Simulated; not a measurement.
# Sc_Ga in GaN (F-43m), charge 0

Aim: the structure, spin and electronic states of Sc_Ga in GaN (F-43m) with charge 0. The model is a cell of 54 host atoms with 1 Ga taken out and 1 Sc put in.

Calculated with an electronic-structure code; plane-wave PAW DFT, r2SCAN; relaxation and single points of a defect supercell.

## Step 1: Set-up

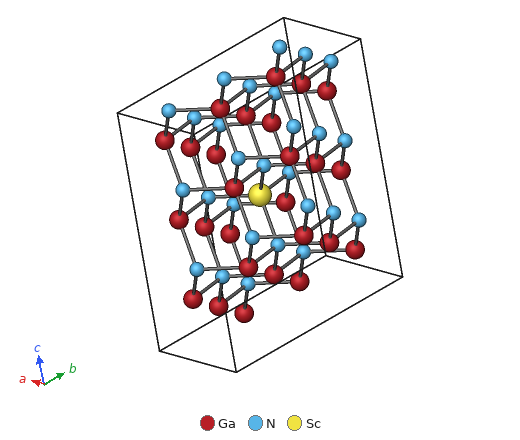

The starting structure, seen slightly off an axis (gallium red, nitrogen blue, scandium yellow).

The cell holds 54 atoms: 26 Ga, 27 N and 1 Sc. Its edges and angles: a = 9.542 Å, b = 9.542 Å, c = 9.542 Å, α = 60.0°, β = 60.0°, γ = 60.0°. It derives from GaN (space group F-43m). Nearest the centre at fractional (0.333, 0.667, 0.667): Sc35 at 0.00 Å, N30 at 1.95 Å, N18 at 1.95 Å, N34 at 1.95 Å, N36 at 1.95 Å, Ga33 at 3.18 Å, Ga17 at 3.18 Å, Ga29 at 3.18 Å.

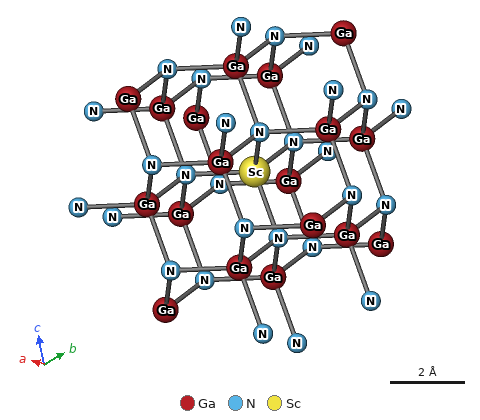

The atoms within 5 Å of the centre.

Coordinates:

```xyz
54
Lattice="0.0000 6.7473 6.7473 6.7473 0.0000 6.7473 6.7473 6.7473 0.0000" Properties=species:S:1:pos:R:3 pbc="T T T"
Ga    0.0000    0.0000    0.0000
N     1.1245    1.1245    1.1245
Ga    2.2491    2.2491    0.0000
N     3.3736    3.3736    1.1245
Ga    4.4982    4.4982    0.0000
N     5.6227    5.6227    1.1245
Ga    2.2491    0.0000    2.2491
N     3.3736    1.1245    3.3736
Ga    4.4982    2.2491    2.2491
N     5.6227    3.3736    3.3736
Ga    6.7473    4.4982    2.2491
N     7.8718    5.6227    3.3736
Ga    4.4982    0.0000    4.4982
N     5.6227    1.1245    5.6227
Ga    6.7473    2.2491    4.4982
N     7.8718    3.3736    5.6227
Ga    8.9964    4.4982    4.4982
N    10.1209    5.6227    5.6227
Ga    0.0000    2.2491    2.2491
N     1.1245    3.3736    3.3736
Ga    2.2491    4.4982    2.2491
N     3.3736    5.6227    3.3736
Ga    4.4982    6.7473    2.2491
N     5.6227    7.8718    3.3736
Ga    2.2491    2.2491    4.4982
N     3.3736    3.3736    5.6227
Ga    4.4982    4.4982    4.4982
N     5.6227    5.6227    5.6227
Ga    6.7473    6.7473    4.4982
N     7.8718    7.8718    5.6227
Ga    4.4982    2.2491    6.7473
N     5.6227    3.3736    7.8718
Ga    6.7473    4.4982    6.7473
N     7.8718    5.6227    7.8718
Sc    8.9964    6.7473    6.7473
N    10.1209    7.8718    7.8718
Ga    0.0000    4.4982    4.4982
N     1.1245    5.6227    5.6227
Ga    2.2491    6.7473    4.4982
N     3.3736    7.8718    5.6227
Ga    4.4982    8.9964    4.4982
N     5.6227   10.1209    5.6227
Ga    2.2491    4.4982    6.7473
N     3.3736    5.6227    7.8718
Ga    4.4982    6.7473    6.7473
N     5.6227    7.8718    7.8718
Ga    6.7473    8.9964    6.7473
N     7.8718   10.1209    7.8718
Ga    4.4982    4.4982    8.9964
N     5.6227    5.6227   10.1209
Ga    6.7473    6.7473    8.9964
N     7.8718    7.8718   10.1209
Ga    8.9964    8.9964    8.9964
N    10.1209   10.1209   10.1209
```

Known beforehand: the electronic dielectric constant, 6.00, and the static one, 10.56, computed on the host (DFPT, PBEsol, on the r2SCAN cell), and a cell off the functional's own equilibrium shifts the ionic part.

The cell's shortest repeat is 9.5 Å.

## Step 2: Relaxing the atoms, r2SCAN

Each atom starts 0.05 Å or so off its site in a random direction: a symmetric start keeps its symmetry, and would miss off-centre moves and Jahn–Teller distortions. Forces are taken on a 2×2×2 shifted mesh.

The input, q0.relax/input.yaml:

```yaml
crystal:
  lattice:
    - [0.0, 6.74729083, 6.74729083]
    - [6.74729083, 0.0, 6.74729083]
    - [6.74729083, 6.74729083, 0.0]
  atoms:
    - { symbol: Ga, position: [0.0, 0.0, 0.0] }
    - { symbol: "N", position: [0.08333333, 0.08333333, 0.08333333] }
    - { symbol: Ga, position: [0.0, 0.0, 0.33333333] }
    - { symbol: "N", position: [0.08333333, 0.08333333, 0.41666667] }
    - { symbol: Ga, position: [0.0, 0.0, 0.66666667] }
    - { symbol: "N", position: [0.08333333, 0.08333333, 0.75] }
    - { symbol: Ga, position: [0.0, 0.33333333, 0.0] }
    - { symbol: "N", position: [0.08333333, 0.41666667, 0.08333333] }
    - { symbol: Ga, position: [0.0, 0.33333333, 0.33333333] }
    - { symbol: "N", position: [0.08333333, 0.41666667, 0.41666667] }
    - { symbol: Ga, position: [0.0, 0.33333333, 0.66666667] }
    - { symbol: "N", position: [0.08333333, 0.41666667, 0.75] }
    - { symbol: Ga, position: [0.0, 0.66666667, 0.0] }
    - { symbol: "N", position: [0.08333333, 0.75, 0.08333333] }
    - { symbol: Ga, position: [0.0, 0.66666667, 0.33333333] }
    - { symbol: "N", position: [0.08333333, 0.75, 0.41666667] }
    - { symbol: Ga, position: [0.0, 0.66666667, 0.66666667] }
    - { symbol: "N", position: [0.08333333, 0.75, 0.75] }
    - { symbol: Ga, position: [0.33333333, 0.0, 0.0] }
    - { symbol: "N", position: [0.41666667, 0.08333333, 0.08333333] }
    - { symbol: Ga, position: [0.33333333, 0.0, 0.33333333] }
    - { symbol: "N", position: [0.41666667, 0.08333333, 0.41666667] }
    - { symbol: Ga, position: [0.33333333, 0.0, 0.66666667] }
    - { symbol: "N", position: [0.41666667, 0.08333333, 0.75] }
    - { symbol: Ga, position: [0.33333333, 0.33333333, 0.0] }
    - { symbol: "N", position: [0.41666667, 0.41666667, 0.08333333] }
    - { symbol: Ga, position: [0.33333333, 0.33333333, 0.33333333] }
    - { symbol: "N", position: [0.41666667, 0.41666667, 0.41666667] }
    - { symbol: Ga, position: [0.33333333, 0.33333333, 0.66666667] }
    - { symbol: "N", position: [0.41666667, 0.41666667, 0.75] }
    - { symbol: Ga, position: [0.33333333, 0.66666667, 0.0] }
    - { symbol: "N", position: [0.41666667, 0.75, 0.08333333] }
    - { symbol: Ga, position: [0.33333333, 0.66666667, 0.33333333] }
    - { symbol: "N", position: [0.41666667, 0.75, 0.41666667] }
    - { symbol: Sc, position: [0.33333333, 0.66666667, 0.66666667] }
    - { symbol: "N", position: [0.41666667, 0.75, 0.75] }
    - { symbol: Ga, position: [0.66666667, 0.0, 0.0] }
    - { symbol: "N", position: [0.75, 0.08333333, 0.08333333] }
    - { symbol: Ga, position: [0.66666667, 0.0, 0.33333333] }
    - { symbol: "N", position: [0.75, 0.08333333, 0.41666667] }
    - { symbol: Ga, position: [0.66666667, 0.0, 0.66666667] }
    - { symbol: "N", position: [0.75, 0.08333333, 0.75] }
    - { symbol: Ga, position: [0.66666667, 0.33333333, 0.0] }
    - { symbol: "N", position: [0.75, 0.41666667, 0.08333333] }
    - { symbol: Ga, position: [0.66666667, 0.33333333, 0.33333333] }
    - { symbol: "N", position: [0.75, 0.41666667, 0.41666667] }
    - { symbol: Ga, position: [0.66666667, 0.33333333, 0.66666667] }
    - { symbol: "N", position: [0.75, 0.41666667, 0.75] }
    - { symbol: Ga, position: [0.66666667, 0.66666667, 0.0] }
    - { symbol: "N", position: [0.75, 0.75, 0.08333333] }
    - { symbol: Ga, position: [0.66666667, 0.66666667, 0.33333333] }
    - { symbol: "N", position: [0.75, 0.75, 0.41666667] }
    - { symbol: Ga, position: [0.66666667, 0.66666667, 0.66666667] }
    - { symbol: "N", position: [0.75, 0.75, 0.75] }
  host:
    repeats: [3, 3, 3]
    atoms:
      - { symbol: Ga, position: [0.0, 0.0, 0.0] }
      - { symbol: "N", position: [0.25, 0.25, 0.25] }
basis:
  ecutwfc: 500
  xc_grid: 2
hamiltonian:
  xc: r2scan
  pseudopotentials: { kind: paw, paw: { folder: soft_1 } }
kpoints:
  mp_grid: { grid: [2, 2, 2], shift: [0.5, 0.5, 0.5] }
scf:
  occupations: { method: fixed }
  max_iter: 100
output:
  forces: true
  charged_corrections:
    epsilon: 6.0
    static_epsilon: 10.56
    defect_position: [0.333333, 0.666667, 0.666667]
relax:
  f_tol: 0.02
  max_steps: 80
  random_displacement: { amplitude: 0.05, seed: 7945 }
checkpoint:
  write: "../q0.relax.run"
  compress: false
  write_wavefunctions: true
  write_every: 100000
```

Command:

```sh
$ dft run input.yaml --threads 4 --pin off --max-ram 7536MiB --backend cpu --events-out ev --progress --plain --runs-dir out
```

Numbers of over 12 decimals in the logs are rounded to 6 here.

The program printed:

```text
[... repeated set-up lines and file paths are left out, and long positions are rounded to six places ...]
Engine: dft, aarch64-unknown-linux-gnu
Pseudopotentials: kind: paw
Pseudopotential: Ga, paw, valence charge 13, recommended cutoff 500 eV (meta_gga), soft_1/Ga.paw
Pseudopotential: N, paw, valence charge 5, recommended cutoff 500 eV (meta_gga), soft_1/N.paw
Pseudopotential: Sc, paw, valence charge 11, recommended cutoff 500 eV (meta_gga), soft_1/Sc.paw
Functional definition: r2SCAN
  parameter k0 = 0.174
  parameter k1 = 0.065
  parameter a1 = 4.9479
  exchange = r2scan_x(k0 = k0, k1 = k1, a1 = a1)
  correlation = r2scan_c
Crystal: 54 atoms, lattice volume = 614.353 Å³
Basis set: ecut = 500 eV, 15593 PW (Γ), exchange–correlation on 144×144×144 points (8 copies of the dense FFT grid, shifted against one another)
Bands: 296, of which v1, the nominal top of the filled ones, is band 242 counted from 1 (241 counted from 0)
Symmetry: 1 space group operations
k-points: 4 of 8 (time reversal used)
Non-local potential: Ga, projectors of the file, l = 0: 2, l = 1: 2, l = 2: 3, l = 3: 1
Non-local potential: N, projectors of the file, l = 0: 2, l = 1: 2, l = 2: 1
Non-local potential: Sc, projectors of the file, l = 0: 3, l = 1: 2, l = 2: 3, l = 3: 1
PAW form: soft (Blöchl's): semilocal exchange-correlation on the pseudo side does not see the compensation charge
PAW frozen core: Ga, regenerated for the run's functional (the file was generated under x = pbe(κ = 0.804, μ = 0.219515), c = pbe(β = 0.066725))
PAW frozen core: N, regenerated for the run's functional (the file was generated under x = pbe(κ = 0.804, μ = 0.219515), c = pbe(β = 0.066725))
PAW frozen core: Sc, regenerated for the run's functional (the file was generated under x = pbe(κ = 0.804, μ = 0.219515), c = pbe(β = 0.066725))
PAW one-centre angular grid: Ga, 590 points (default); XC on 160 Gauss nodes
PAW one-centre angular grid: N, 302 points (default); XC on 160 Gauss nodes
PAW one-centre angular grid: Sc, 590 points (default); XC on 224 Gauss nodes
Initial density: superposition of atomic densities (chi_scale 0.1, normalization cell, long waves kept (reshape's long-wave potential 0.08 eV rms))
Initial wavefunctions: pseudopotential atomic-orbital guess
Functional: x = r2scan, c = r2scan; τ floored in thin density (d = 2e-4 eV/Å³)
SCF iter   1: F=—  HF=-111127.051339 eV  |F-HF|=—  |Δ(HF+E_count)|=         —  Δρ=1.16e-1  dr2=7.24e1  dr2_τ=8.05e0  ethr=3.10e-3  ⟨swp⟩=4.0  Hψ=4052  notcnv=0  defer=201
preconditioner: auto → Resta (q_TF=auto, 2.622 Å⁻¹)  ε∞=4.5  [insulator: Δε(μ)=3.309 eV  Ē_g=17.565 eV  n_scr=168 (ndim 8)  ℏωp=32.9 eV  f_vac=0.000  ε∞_Penn≈4.5]
SCF iter   2: F=—  HF=-111111.612977 eV  |F-HF|=—  |Δ(HF+E_count)|=    1.54e1  Δρ=5.20e-2  dr2=1.05e1  dr2_τ=1.01e0  ethr=3.10e-3  ⟨swp⟩=3.0  Hψ=2282  notcnv=0  defer=206
SCF iter   3: F=—  HF=-111112.478912 eV  |F-HF|=—  |Δ(HF+E_count)|=   8.66e-1  Δρ=1.78e-2  dr2=1.53e0  dr2_τ=1.18e-1  ethr=2.17e-3  ⟨swp⟩=2.8  Hψ=2224  notcnv=0  defer=202
SCF iter   4: F=—  HF=-111112.436825 eV  |F-HF|=—  |Δ(HF+E_count)|=   4.21e-2  Δρ=4.01e-3  dr2=7.69e-2  dr2_τ=7.50e-3  ethr=3.17e-4  ⟨swp⟩=2.0  Hψ=1457  notcnv=0  defer=207
SCF iter   5: F=—  HF=-111112.467628 eV  |F-HF|=—  |Δ(HF+E_count)|=   3.08e-2  Δρ=2.09e-3  dr2=1.59e-2  dr2_τ=1.02e-3  ethr=1.59e-5  ⟨swp⟩=2.2  Hψ=1968  notcnv=0  defer=208
SCF iter   6: F=—  HF=-111112.468423 eV  |F-HF|=—  |Δ(HF+E_count)|=   7.96e-4  Δρ=5.28e-4  dr2=1.74e-3  dr2_τ=2.06e-4  ethr=3.28e-6  ⟨swp⟩=2.0  Hψ=1951  notcnv=0  defer=208
SCF iter   7: F=—  HF=-111112.466950 eV  |F-HF|=—  |Δ(HF+E_count)|=   1.47e-3  Δρ=1.42e-4  dr2=8.24e-5  dr2_τ=7.18e-6  ethr=3.60e-7  ⟨swp⟩=2.0  Hψ=2156  notcnv=0  defer=208
SCF iter   8: F=—  HF=-111112.467031 eV  |F-HF|=—  |Δ(HF+E_count)|=   8.16e-5  Δρ=7.05e-5  dr2=2.42e-5  dr2_τ=4.17e-6  ethr=2.07e-9  ⟨swp⟩=4.0  Hψ=3980  notcnv=0
SCF iter   9: F=-111112.467043 eV  HF=-111112.467043 eV  |F-HF|=2.94e-7  |Δ(HF+E_count)|=   1.13e-5  Δρ=2.12e-5  dr2=2.19e-6  dr2_τ=1.65e-7  ethr=2.07e-9  ⟨swp⟩=4.0  Hψ=3731  notcnv=0
SCF 1 converged in 9 iterations: F = -111112.467043 eV  dr2 = 2.19e-6
  greatest PAW one-centre occupation: 0.998 electrons in one spin orbital (limit 2), on the Sc atom at site 34 (counted from 0), in its partial waves of l = 0
relax step   1: F+E_penalty+E_count = -111112.46704293 eV  Δ(F+E_penalty+E_count) = +0.000e0 eV  max|allowed force component| = 2.639e0 eV/Å  Δτ_max = 0.0000 Å  (9 SCF iters, dr2 threshold 1.00e-5 eV, accepted)
[... the SCF cycles and remarks between the steps are left out from here to the last step ...]
relax step   2: F+E_penalty+E_count = -111113.85393882 eV  Δ(F+E_penalty+E_count) = -1.387e0 eV  max|allowed force component| = 9.695e-1 eV/Å  Δτ_max = 0.0877 Å  (6 SCF iters, dr2 threshold 1.00e-4 eV, accepted)
relax step   3: F+E_penalty+E_count = -111114.26154400 eV  Δ(F+E_penalty+E_count) = -4.076e-1 eV  max|allowed force component| = 1.174e-2 eV/Å  Δτ_max = 0.0419 Å  (6 SCF iters, dr2 threshold 5.87e-5 eV, accepted)
iter 1 solved again at ethr=1.50e-9 eV; its pass at ethr=3.10e-3 eV (dr2=7.28e-6 eV) is discarded
SCF iter   1: F=—  HF=-111114.261548 eV  |F-HF|=—  |Δ(HF+E_count)|=         —  Δρ=3.64e-5  dr2=7.27e-6  dr2_τ=6.31e-7  ethr=1.50e-9  ⟨swp⟩=1.0  Hψ=2996  notcnv=0  defer=208
SCF iter   2: F=—  HF=-111114.261548 eV  |F-HF|=—  |Δ(HF+E_count)|=   4.36e-7  Δρ=1.78e-5  dr2=1.89e-6  dr2_τ=9.80e-8  ethr=1.50e-9  ⟨swp⟩=2.0  Hψ=1933  notcnv=0  defer=208
SCF iter   3: F=—  HF=-111114.261549 eV  |F-HF|=—  |Δ(HF+E_count)|=   7.67e-7  Δρ=1.15e-5  dr2=8.00e-7  dr2_τ=1.39e-8  ethr=3.91e-10  ⟨swp⟩=3.0  Hψ=1937  notcnv=0  defer=208
SCF iter   4: F=-111114.261549 eV  HF=-111114.261549 eV  |F-HF|=6.96e-9  |Δ(HF+E_count)|=   5.07e-7  Δρ=2.26e-6  dr2=2.74e-8  dr2_τ=4.15e-9  ethr=2.07e-11  ⟨swp⟩=2.0  Hψ=4096  notcnv=0
SCF 4 converged in 4 iterations: F = -111114.261549 eV  dr2 = 2.74e-8
relax step   4: F+E_penalty+E_count = -111114.26154913 eV  Δ(F+E_penalty+E_count) = -5.137e-6 eV  max|allowed force component| = 1.162e-2 eV/Å  Δτ_max = 0.0000 Å  (4 SCF iters, accepted)
NSCF: frozen V_eff on 4 k-points
the band table was solved once a step of the walk had ended and its energy, with any forces and stress, was formed, with the checks that follow a solve (4629 applications of the Hamiltonian). They found nothing against the state; [...]
iter 1 solved again at ethr=5.71e-12 eV; its pass at ethr=3.10e-3 eV (dr2=2.77e-8 eV) is discarded
SCF iter   1: F=—  HF=-111114.261549 eV  |F-HF|=—  |Δ(HF+E_count)|=         —  Δρ=2.26e-6  dr2=2.74e-8  dr2_τ=4.14e-9  ethr=5.71e-12  ⟨swp⟩=1.0  Hψ=3296  notcnv=0
SCF iter   2: F=-111114.261549 eV  HF=-111114.261549 eV  |F-HF|=3.32e-9  |Δ(HF+E_count)|=   1.72e-9  Δρ=9.44e-7  dr2=5.73e-9  dr2_τ=4.54e-10  ethr=5.65e-12  ⟨swp⟩=3.0  Hψ=3112  notcnv=0
SCF 5 converged in 2 iterations: F = -111114.261549 eV  dr2 = 5.73e-9
NSCF: frozen V_eff on 4 k-points
the band table was solved once a step of the walk had ended and its energy, with any forces and stress, was formed, with the checks that follow a solve (3583 applications of the Hamiltonian). They found nothing against the state; [...]
SCF converged after 2 iterations
Free energy (F): -111114.261549 eV
Harris-Foulkes:  -111114.261549 eV  (|F-HF|=3.32e-9)
Internal energy: -111114.261549 eV  (E = F + TS)
E sigma→0 (E₀):  -111114.261549 eV
Fermi energy:    9.403153 eV
--- Per-component energies (eV) ---
  E_band       = -499.540630
  E_kinetic    = 6602.114178
  E_local      = -37720.853234  (includes V_loc(G=0)·N_el)
  E_nonlocal   = -1203.452386
  E_hartree    = 23706.899403
  E_xc         = -3157.967071
  E_vxc        = -3846.042493  (∫ρ·V_xc dr)
  E_paw        = -56806.481803  (= ΣΔE_a)
  E_vpaw       = -11956.467558  (= ΣTr[D̂ρ^β])
  E_aug_tail   = 0.000481  (compensation charges beyond the density's cutoff)
  E_vtau       = 211.362061  (kinetic-family band-sum trace: ∫τ·v_τ [+ j·A + Jᵃ·Aᵃ] dr)
  E_ewald      = -42516.504676
  E_core_change = -18.016440  (= ΣΔE_core)
  E_smearing   = -0.000000  (= −TS)
  E_closure    = 0.000000  (closes the sum)
  Σ components = -111114.261549   (vs F -111114.261549, Δ=0.00e0)
--- Forces (eV/Å), atoms counted from 1 ---
  atom   1  Ga     0.00605026    -0.00037528    -0.00198960
  atom   2  N     -0.00405519     0.00077891     0.00348906
  [... 14 atoms left out ...]
  atom  17  Ga     0.00576297    -0.00030357    -0.00228475
  atom  18  N     -0.00004818    -0.00462557    -0.00675825
  [... 6 atoms left out ...]
  atom  25  Ga    -0.00219938     0.00750585    -0.00741969
  [... 3 atoms left out ...]
  atom  29  Ga    -0.00001644     0.00183643    -0.00967854
  atom  30  N      0.00060640     0.00266117     0.00138420
  [... 2 atoms left out ...]
  atom  33  Ga    -0.00630876     0.00036815     0.00182787
  atom  34  N      0.00136104     0.00047131     0.00170232
  atom  35  Sc     0.00157766     0.00341905     0.00433631
  atom  36  N     -0.00329306    -0.00026988     0.00256826
  [... 10 atoms left out ...]
  atom  47  Ga    -0.00948811    -0.00059965    -0.00600374
  [... 7 atoms left out ...]
  max |Σ_I F_I| component: 2.90e-3 eV/Å
--- Band table (eV) ---
  k-point 0: bands = ["-39.6359", "-17.4769", "-17.4768", "-17.4766", [... 288 left out ...] "18.7700", "18.7706", "18.8321", "19.0594"]
  k-point 1: bands = ["-39.6359", "-17.4769", "-17.4768", "-17.4766", [... 288 left out ...] "18.4930", "18.5614", "18.5983", "18.9550"]
  [... further k-points left out ...]
--- Relaxed structure (4 steps of the walk, 4 accepted, 0 SCFs on fresh bases) ---
  F+E_penalty+E_count = -111114.26154913 eV   max|allowed force component| = 1.162e-2 eV/Å
  atoms:
    - { symbol: Ga, position: [0.000612, -0.000183, -0.000190] }
    - { symbol: N, position: [0.083951, 0.083159, 0.083211] }
    [... 14 atoms left out ...]
    - { symbol: Ga, position: [-0.001860, 0.666882, 0.666887] }
    - { symbol: N, position: [0.071208, 0.754174, 0.754072] }
    [... 6 atoms left out ...]
    - { symbol: Ga, position: [0.334177, 0.330901, 0.001490] }
    [... 3 atoms left out ...]
    - { symbol: Ga, position: [0.334292, 0.330822, 0.666776] }
    - { symbol: N, position: [0.421420, 0.403920, 0.754026] }
    [... 2 atoms left out ...]
    - { symbol: Ga, position: [0.334139, 0.666876, 0.330760] }
    - { symbol: N, position: [0.421338, 0.754100, 0.403808] }
    - { symbol: Sc, position: [0.333809, 0.666562, 0.666459] }
    - { symbol: N, position: [0.421384, 0.754053, 0.754073] }
    [... 10 atoms left out ...]
    - { symbol: Ga, position: [0.668916, 0.330886, 0.666891] }
    [... 7 atoms left out ...]
```

Run time: 3.6 min. Hardware: 4 threads of Arm Neoverse V2, shared host; peak memory 5.2 GiB; 14 min of CPU time.

Relaxation path:

| step | energy less that of the first step (eV) | largest force component (eV/Å) |
| --- | --- | --- |
| 1 | 0.0000 | 2.6393 |
| 2 | -1.3869 | 0.9695 |
| 3 | -1.7945 | 0.0117 |
| 4 | -1.7945 | 0.0116 |

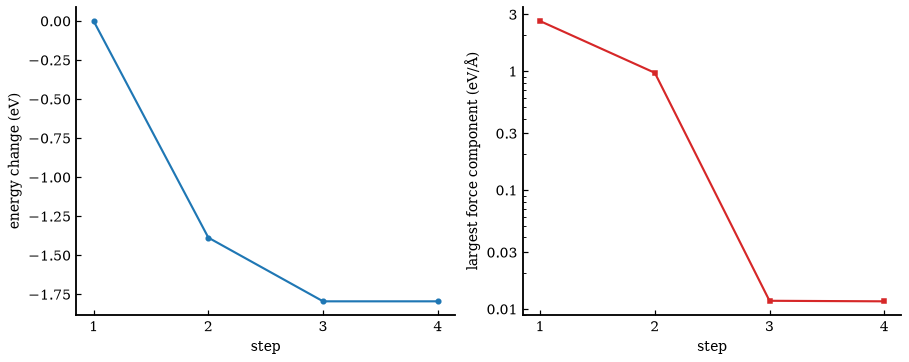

Energy and largest force along the relaxation.

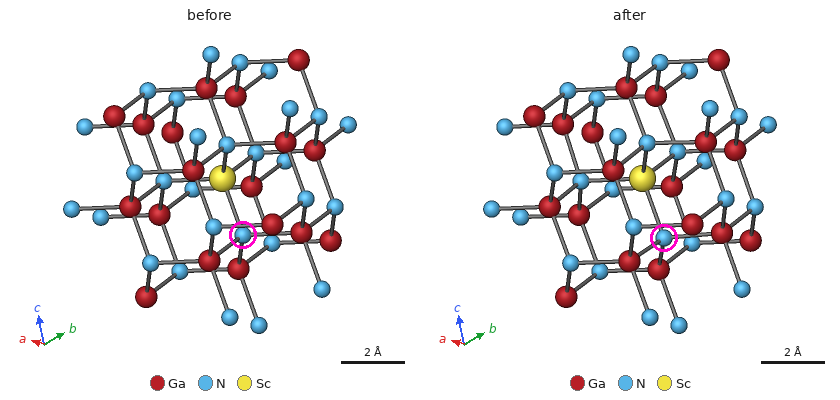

Before and after: the atoms that start within 5 Å of the centre. N34, which moves most, is ringed if it is among them.

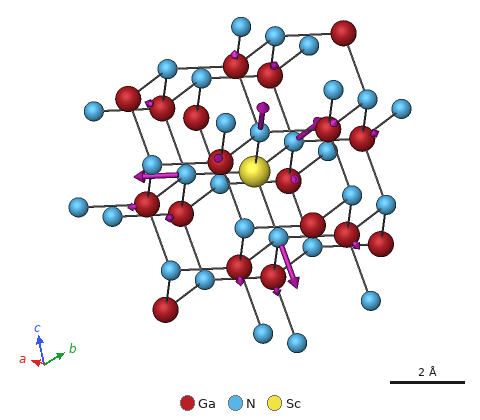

Displacements in the relaxation from the typed sites near the centre, exaggerated, the mean shift taken out; the longest in the cell stands for 0.10 Å.

The atoms that moved most (Å, from the sites as typed, ahead of the random displacement, the mean shift of all atoms taken out):

| atom | dx | dy | dz | length |
| --- | --- | --- | --- | --- |
| N34 | -0.057 | -0.058 | 0.056 | 0.099 |
| N18 | 0.058 | -0.057 | -0.056 | 0.099 |
| N30 | -0.057 | 0.057 | -0.057 | 0.098 |
| N36 | 0.057 | 0.057 | 0.056 | 0.098 |
| Ga33 | -0.014 | -0.015 | 0.004 | 0.021 |
| Ga13 | 0.014 | -0.005 | -0.014 | 0.020 |
| Ga5 | 0.015 | -0.014 | -0.004 | 0.020 |
| Ga23 | 0.014 | 0.005 | 0.014 | 0.020 |

The largest force component ends at 0.0116 eV/Å, within the tolerance of 0.02 eV/Å. The energy fell by 1.79 eV, counted from the randomly displaced start.

Neighbours of Sc35 at the end:

| atom | distance (Å) |
| --- | --- |
| N18 | 2.046 |
| N30 | 2.046 |
| N34 | 2.046 |
| N36 | 2.047 |
| Ga17 | 3.199 |
| Ga29 | 3.200 |
| Ga51 | 3.200 |
| Ga25 | 3.200 |
| Ga21 | 3.200 |
| Ga33 | 3.200 |
| Ga5 | 3.200 |
| Ga47 | 3.200 |
| Ga13 | 3.200 |
| Ga31 | 3.201 |
| Ga23 | 3.201 |
| Ga53 | 3.201 |

(Part 1 of 2 ends here.)

[Logs are printed without paths, hosts, clocks, repeated set-up lines and the standing remarks that a program may print on its own settings, such as how far it seeks lower states.]

[Hosts, paths, dates, database ids (printed as entryN), source tags and the programs' standing remarks are cut or masked in the printed files.]

[A defect's name tells the site on which it was built; relaxed atoms can leave that site.]

[For some hosts the program warned that the k-mesh of the response run may be too coarse for force constants and the static dielectric constant; such warnings are not shown here.]
